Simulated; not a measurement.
# Sc on the Ba site in BaO: how the atoms around it move

Sc on the Ba site in BaO, a crystal with space group Fm3̄m: neutral, in a supercell of 54 atoms whose total spin moment was set to 1 μB. The atoms were relaxed with r²SCAN.

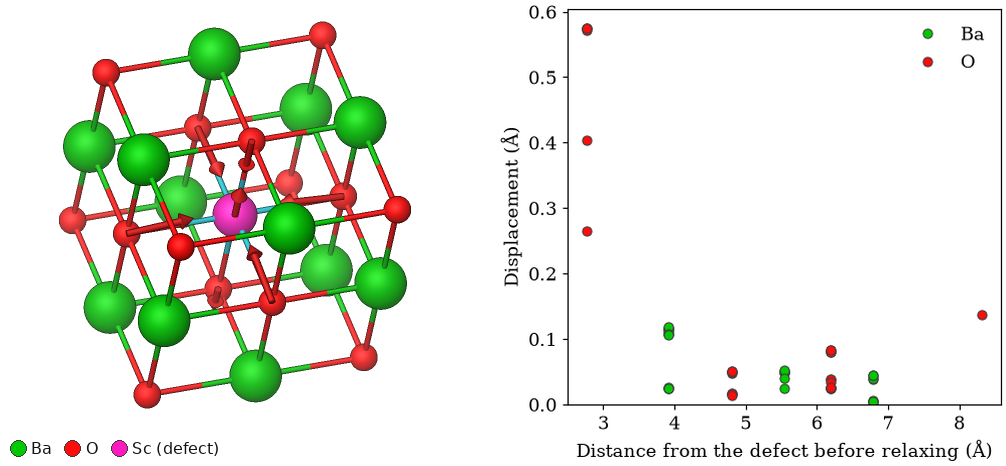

Left: the surroundings of the defect before relaxing, with arrows 3 times as long as the displacements. Right: how far each other atom moves.

The nearest neighbours of the Sc atom are six O. Some of them move toward it and others away: O from 2.77 Å to 2.02–3.38 Å. Sc itself leaves the site's centre by 0.35 Å. The largest displacement of another atom is 0.58 Å; beyond 5.9 Å, half the shortest distance between a defect and its periodic image, no atom moves by more than 0.14 Å.

Cost of the run (relaxation of atoms, r2SCAN, spin-polarised, Ba26ScO27, 54 atoms, k-mesh 1×1×1, cutoff 500 eV): 14 min of wall time on 4 threads of Arm Neoverse V1, shared host.
